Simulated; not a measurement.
# CH₄F₂Si: one molecule under many settings, part 2 of 2

Gaussian basis; the settings change from run to run. The steps go on from the part before.

## 7. CAM-B3LYP/6-31G*

This run has atoms shaken by 0.08 Å, relativity set to scalar.

The input, in.yaml:

```yaml
crystal:
  periodic: [false, false, false]
  atoms:
    - {symbol: F, position_ang: [0.937153, -0.701278, 1.466532]}
    - {symbol: C, position_ang: [1.010110, 0.011388, 0.461094]}
    - {symbol: F, position_ang: [1.674252, -0.568639, -0.477539]}
    - {symbol: Si, position_ang: [-0.873365, 0.017444, -0.331423]}
    - {symbol: H, position_ang: [1.264801, 0.974315, 0.521669]}
    - {symbol: H, position_ang: [-1.768414, 0.705471, 0.719965]}
    - {symbol: H, position_ang: [-1.213346, -1.372706, -0.637728]}
    - {symbol: H, position_ang: [-0.856489, 0.857279, -1.571397]}
basis:
  gaussian: {orbitals: "6-31G*"}
hamiltonian: {xc: {name: CAM-B3LYP}, pseudopotentials: {relativity: scalar}}
output: {forces: true}
```

On the command line:

```
dft run in.yaml --threads 2 --pin off --events-out ev --progress --plain --max-ram 4352MiB
```

Output:

```text
Functional definition: CAM-B3LYP
  name "CAM-B3LYP"
  cite "Yanai, Tew & Handy, Chem. Phys. Lett. 393, 51 (2004) doi:10.1016/j.cplett.2004.06.011"
  cite "Iikura, Tsuneda, Yanai & Hirao, J. Chem. Phys. 115, 3540 (2001) doi:10.1063/1.1383587"
  cite "Becke, Phys. Rev. A 38, 3098 (1988) doi:10.1103/PhysRevA.38.3098"
  cite "Lee, Yang & Parr, Phys. Rev. B 37, 785 (1988) doi:10.1103/PhysRevB.37.785"
  cite "Vosko, Wilk & Nusair, Can. J. Phys. 58, 1200 (1980) doi:10.1139/p80-159"
  parameter alpha = 0.19
  parameter beta = 0.46
  parameter omega = 0.33/bohr
  parameter ac = 0.81
  # Exact exchange under (alpha + beta erf(omega r))/r, Becke's under what is left of 1/r.
  exchange = (1 - alpha - beta)*b88_x + beta*b88_x_sr(omega) + alpha*exact_x + beta*exact_x_lr(omega)
  correlation = (1 - ac)*vwn5_c + ac*lyp_c
689 factors; integrals over basis functions are off by at most 6.9e-4 eV
208 factors; integrals over basis functions are off by at most 4.3e-6 eV
mean field evaluation 1: about -14427.5728 eV, gradient 2.6e1 eV
mean field evaluation 2: about -14427.7733 eV, gradient 2.5e1 eV
mean field evaluation 4: about -14428.5694 eV, gradient 6.5e-1 eV
mean field evaluation 8: about -14428.7343 eV, gradient 1.5e-1 eV
mean field evaluation 16: about -14428.7343 eV, gradient 3.2e-5 eV
mean field -14428.73431548 eV, -530.2462059464 hartree, gradient 3.2e-5 eV, S^2 0.000000; 0 other end points of the search recorded, 0 dependent functions left out
the calculation of the forces begins
reference -14428.73440900 eV, -530.2462093832 hartree; 21, 21 occupied and 51, 51 virtual orbitals, 689 factors
Total energy: -14428.73440900 eV, -530.2462093832 hartree
Relativity: scalar
Atom 0 at     0.937153    -0.701278     1.466532 Å, force     0.753297    -3.489237     6.531758 eV/Å
Atom 1 at     1.010110     0.011388     0.461094 Å, force    -6.827162     1.136139    -5.544152 eV/Å
Atom 2 at     1.674252    -0.568639    -0.477539 Å, force     3.371255    -1.988338    -2.905761 eV/Å
Atom 3 at    -0.873365     0.017444    -0.331423 Å, force     0.737313     1.446623     1.065952 eV/Å
Atom 4 at     1.264801     0.974315     0.521669 Å, force     2.067806     3.980281     1.432482 eV/Å
Atom 5 at    -1.768414     0.705471     0.719965 Å, force     0.246646    -0.602434    -0.722624 eV/Å
Atom 6 at    -1.213346    -1.372706    -0.637728 Å, force    -0.232213    -0.275801     0.006319 eV/Å
Atom 7 at    -0.856489     0.857279    -1.571397 Å, force    -0.116942    -0.207234     0.136027 eV/Å
Dipole moment:    -0.016366     0.185855     0.044295 e Å
```

Run time: 1.4 s. Hardware: 2 threads of AMD EPYC 7B13, shared host.

Largest force 8.868 eV/Å, dipole 0.92 D.

## 8. SPW92/cc-pVDZ

Set apart from the defaults: the search for lower states set to off.

The input, in.yaml:

```yaml
crystal:
  periodic: [false, false, false]
  atoms:
    - {symbol: F, position_ang: [0.926306, -0.797962, 1.468108]}
    - {symbol: C, position_ang: [0.900209, -0.006806, 0.354828]}
    - {symbol: F, position_ang: [1.751442, -0.560651, -0.558773]}
    - {symbol: Si, position_ang: [-0.879799, 0.066828, -0.361182]}
    - {symbol: H, position_ang: [1.318265, 0.966595, 0.638986]}
    - {symbol: H, position_ang: [-1.765644, 0.662894, 0.668920]}
    - {symbol: H, position_ang: [-1.305227, -1.312363, -0.695308]}
    - {symbol: H, position_ang: [-0.853551, 0.924366, -1.571578]}
basis:
  gaussian: {orbitals: cc-pVDZ}
hamiltonian: {xc: {name: SPW92}}
scf: {lower_state_search: off}
output: {forces: true}
```

Launched as before.

Output:

```text
Functional definition: SPW92
  name "SPW92"
  cite "Dirac, Proc. Camb. Phil. Soc. 26, 376 (1930) doi:10.1017/S0305004100016108"
  cite "Slater, Phys. Rev. 81, 385 (1951) doi:10.1103/PhysRev.81.385"
  cite "Perdew & Wang, Phys. Rev. B 45, 13244 (1992) doi:10.1103/PhysRevB.45.13244"
  exchange = slater_x
  correlation = pw_c
these checks for a lower state are left out or cut short: stability, starts, cluster_reference, orbital_swaps, neighbouring_geometries, increment
922 factors; their error is unknown
mean field evaluation 1: about -14334.3566 eV, gradient 2.7e1 eV
mean field evaluation 2: about -14334.1863 eV, gradient 3.1e1 eV
mean field evaluation 4: about -14336.0988 eV, gradient 8.5e-1 eV
mean field evaluation 8: about -14336.0997 eV, gradient 1.3e-2 eV
mean field evaluation 16: about -14336.0674 eV, gradient 2.3e-5 eV
mean field -14336.06743597 eV, -526.8407609364 hartree, gradient 2.8e-6 eV, S^2 0.000000; 0 other end points of the search recorded, 0 dependent functions left out
the calculation of the forces begins
reference -14336.06746294 eV, -526.8407619275 hartree; 21, 21 occupied and 59, 59 virtual orbitals, 922 factors
Total energy: -14336.06746294 eV, -526.8407619275 hartree
Atom 0 at     0.926306    -0.797962     1.468108 Å, force    -0.139972    -0.011818    -0.025802 eV/Å
Atom 1 at     0.900209    -0.006806     0.354828 Å, force    -0.024626    -0.658127    -0.087132 eV/Å
Atom 2 at     1.751442    -0.560651    -0.558773 Å, force    -0.117581    -0.005402    -0.080933 eV/Å
Atom 3 at    -0.879799     0.066828    -0.361182 Å, force     0.476106    -0.016078     0.191905 eV/Å
Atom 4 at     1.318265     0.966595     0.638986 Å, force     0.214341     0.697891     0.168942 eV/Å
Atom 5 at    -1.765644     0.662894     0.668920 Å, force    -0.282309     0.165046     0.292681 eV/Å
Atom 6 at    -1.305227    -1.312363    -0.695308 Å, force    -0.111690    -0.413471    -0.093766 eV/Å
Atom 7 at    -0.853551     0.924366    -1.571578 Å, force    -0.014269     0.241959    -0.365895 eV/Å
Dipole moment:    -0.180019     0.259506    -0.042897 e Å
Checks for a lower state left out: stability, starts, cluster_reference, orbital_swaps, neighbouring_geometries, increment
```

Wall time 0.45 s (2 threads of AMD EPYC 7B13, shared host).

Largest force 0.749 eV/Å, dipole 1.53 D.

## 9. rPW86-PBE/cc-pVTZ-DK

Set apart from the defaults: finite nuclei, D3(BJ) with three-body dispersion.

in.yaml: that of step 8 with these lines changed.

```diff
@@ -12,5 +12,4 @@
 basis:
-  gaussian: {orbitals: cc-pVDZ}
-hamiltonian: {xc: {name: SPW92}}
-scf: {lower_state_search: off}
+  gaussian: {orbitals: cc-pVTZ-DK, nuclear_model: gaussian}
+hamiltonian: {xc: {name: rPW86-PBE}, dispersion: d3bjatm}
 output: {forces: true}
```

Same command.

Output:

```text
Functional definition: rPW86-PBE
  name "rPW86-PBE"
  cite "Murray, Lee & Langreth, J. Chem. Theory Comput. 5, 2754 (2009) doi:10.1021/ct900365q"
  cite "Perdew, Burke & Ernzerhof, Phys. Rev. Lett. 77, 3865 (1996) doi:10.1103/PhysRevLett.77.3865"
  parent pbe
  exchange = rpw86_x
  correlation = pbe_c
966 factors; their error is unknown
mean field evaluation 1: about -14454.5639 eV, gradient 3.7e1 eV
mean field evaluation 2: about -14453.2884 eV, gradient 4.9e1 eV
mean field evaluation 4: about -14457.1264 eV, gradient 3.1e0 eV
mean field evaluation 8: about -14457.1408 eV, gradient 2.2e-2 eV
mean field evaluation 16: about -14457.0866 eV, gradient 3.9e-5 eV
mean field -14457.08660751 eV, -531.2881334606 hartree, gradient 3.9e-5 eV, S^2 0.000000; 0 other end points of the search recorded, 0 dependent functions left out
the calculation of the forces begins
reference -14457.08670276 eV, -531.2881369610 hartree; 21, 21 occupied and 159, 159 virtual orbitals, 966 factors
Total energy: -14457.20868515 eV, -531.2926197314 hartree
Relativity: scalar
Atom 0 at     0.926306    -0.797962     1.468108 Å, force    -0.032076    -0.628613     0.957562 eV/Å
Atom 1 at     0.900209    -0.006806     0.354828 Å, force    -0.368053     0.878085    -0.047076 eV/Å
Atom 2 at     1.751442    -0.560651    -0.558773 Å, force     0.688691    -0.421324    -0.813068 eV/Å
Atom 3 at    -0.879799     0.066828    -0.361182 Å, force    -0.164819     0.027773    -0.063864 eV/Å
Atom 4 at     1.318265     0.966595     0.638986 Å, force     0.026049     0.138112     0.026752 eV/Å
Atom 5 at    -1.765644     0.662894     0.668920 Å, force    -0.085590     0.039715     0.057550 eV/Å
Atom 6 at    -1.305227    -1.312363    -0.695308 Å, force    -0.039137    -0.090866    -0.026580 eV/Å
Atom 7 at    -0.853551     0.924366    -1.571578 Å, force    -0.025065     0.057118    -0.091275 eV/Å
Dipole moment:    -0.194579     0.271922    -0.047371 e Å
```

It took 4.4 s on 2 threads of AMD EPYC 7B13, shared host.

Largest force 1.146 eV/Å, dipole 1.62 D.

## 10. B2GP-PLYP/pcseg-2

This run has density fitting with cc-pVTZ-jkfit, the search for lower states set to light.

in.yaml: that of step 9 with these lines changed.

```diff
@@ -12,4 +12,5 @@
 basis:
-  gaussian: {orbitals: cc-pVTZ-DK, nuclear_model: gaussian}
-hamiltonian: {xc: {name: rPW86-PBE}, dispersion: d3bjatm}
+  gaussian: {orbitals: pcseg-2, fitting: {mean_field: cc-pVTZ-jkfit}}
+hamiltonian: {xc: {name: B2GP-PLYP}}
+scf: {lower_state_search: light}
 output: {forces: true}
```

Same command.

Output:

```text
Functional definition: B2GP-PLYP
  name "B2GP-PLYP"
  cite "Karton, Tarnopolsky, Lamère, Schatz & Martin, J. Phys. Chem. A 112, 12868 (2008) doi:10.1021/jp801805p"
  cite "Becke, Phys. Rev. A 38, 3098 (1988) doi:10.1103/PhysRevA.38.3098"
  cite "Lee, Yang & Parr, Phys. Rev. B 37, 785 (1988) doi:10.1103/PhysRevB.37.785"
  parameter a = 0.65
  parameter c = 0.36
  exchange = (1 - a)*b88_x + a*exact_x
  correlation = (1 - c)*lyp_c + c*(mp2_os + mp2_ss)
478 factors; integrals over basis functions are off by at most 8.2e-1 eV
mean field evaluation 1: about -14396.4538 eV, gradient 2.8e1 eV
mean field evaluation 2: about -14396.4528 eV, gradient 2.8e1 eV
mean field evaluation 4: about -14397.7917 eV, gradient 2.4e0 eV
mean field evaluation 8: about -14397.8077 eV, gradient 3.2e-2 eV
mean field evaluation 16: about -14397.8077 eV, gradient 1.6e-6 eV
mean field -14397.80769366 eV, -529.1096735575 hartree, gradient 1.6e-6 eV, S^2 0.000000; 0 other end points of the search recorded, 0 dependent functions left out
8 core orbitals not correlated: weight in the atoms' cores, before any rotation towards them, 1.000 or more for the frozen orbitals, at most 0.000 for the correlated occupied ones
reference -14397.80782553 eV, -529.1096784035 hartree; 13, 13 occupied and 159, 159 virtual orbitals, 478 factors
second order -23.95701097 eV of doubles, -0.00000000 eV of singles
the calculation of the forces begins
Total energy: -14406.43234948 eV, -529.4266238128 hartree
Atom 0 at     0.926306    -0.797962     1.468108 Å, force     0.025620    -0.098287     0.143334 eV/Å
Atom 1 at     0.900209    -0.006806     0.354828 Å, force    -0.133373     0.428982    -0.004117 eV/Å
Atom 2 at     1.751442    -0.560651    -0.558773 Å, force     0.125228    -0.069641    -0.101469 eV/Å
Atom 3 at    -0.879799     0.066828    -0.361182 Å, force    -0.174509     0.003520    -0.070655 eV/Å
Atom 4 at     1.318265     0.966595     0.638986 Å, force    -0.071671    -0.252167    -0.058727 eV/Å
Atom 5 at    -1.765644     0.662894     0.668920 Å, force     0.146563    -0.091992    -0.151581 eV/Å
Atom 6 at    -1.305227    -1.312363    -0.695308 Å, force     0.074071     0.211230     0.054758 eV/Å
Atom 7 at    -0.853551     0.924366    -1.571578 Å, force     0.008071    -0.131644     0.188458 eV/Å
Dipole moment:    -0.267380     0.330717    -0.070124 e Å
```

Wall time 6 s (2 threads of AMD EPYC 7B13, shared host).

Largest force 0.449 eV/Å, dipole 2.07 D.

## 11. The runs in one table

| level | charge | multiplicity | geometry | functions | energy (eV) | time |
| --- | --- | --- | --- | --- | --- | --- |
| r2SCAN50/def2-TZVPD | 0 | 1 | shaken, point charge | 196 | -14410.081 | 2.6 s |
| SPW92/6-31++G** | 0 | 1 | relaxed | 104 | -14336.231 | 0.9 s |
| B97/def2-SVPD | 0 | 1 | relaxed | 122 | -14402.871 | 1.1 s |
| BCCD(T)/6-31G | 0 | 1 | relaxed | 48 | -14374.705 | 0.7 s |
| B97/cc-pVTZ | 0 | 3 | shaken | 180 | -14404.831 | 31 s |
| CAM-B3LYP/6-31G* | 0 | 1 | shaken | 72 | -14428.734 | 1.4 s |
| SPW92/cc-pVDZ | 0 | 1 | relaxed | 80 | -14336.067 | 0.45 s |
| rPW86-PBE/cc-pVTZ-DK | 0 | 1 | relaxed | 180 | -14457.209 | 4.4 s |
| B2GP-PLYP/pcseg-2 | 0 | 1 | relaxed | 180 | -14406.432 | 6 s |

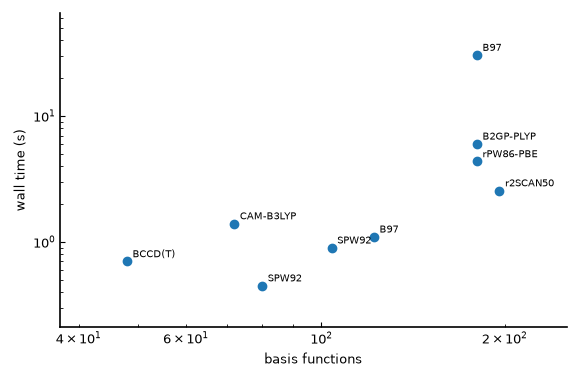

Wall time against the number of basis functions (shared host).

## 12. Outcome

This closing draws on all 2 parts.

| quantity | value |
| --- | --- |
| runs | 9 |
| quickest | SPW92/cc-pVDZ, 0.45 s |
| slowest | B97/cc-pVTZ, 31 s |
| spread of total energies, same state and geometry | 121.1 eV |
| dipole, same state and geometry | 1.53 to 2.07 D |

What this shows: B97/cc-pVTZ took 68 times as long as SPW92/cc-pVDZ. The jobs differ in tasks and options as well as level. Total energies at one charge and spin differ by 121 eV between levels, so only differences within one level mean anything. Some of these runs are scalar-relativistic and others not, which shifts the totals of all-electron atoms past neon by eV; core potentials, where a basis has them, take the core out of the total altogether. At the PBE0-D4/def2-TZVP geometry and in the same state, runs without warnings or point charges leave forces up to 1.15 eV/Å (rPW86-PBE/cc-pVTZ-DK), against 8.9 eV/Å where the atoms were moved. At that geometry and state the dipole changes by 35 % between the lowest and highest value.
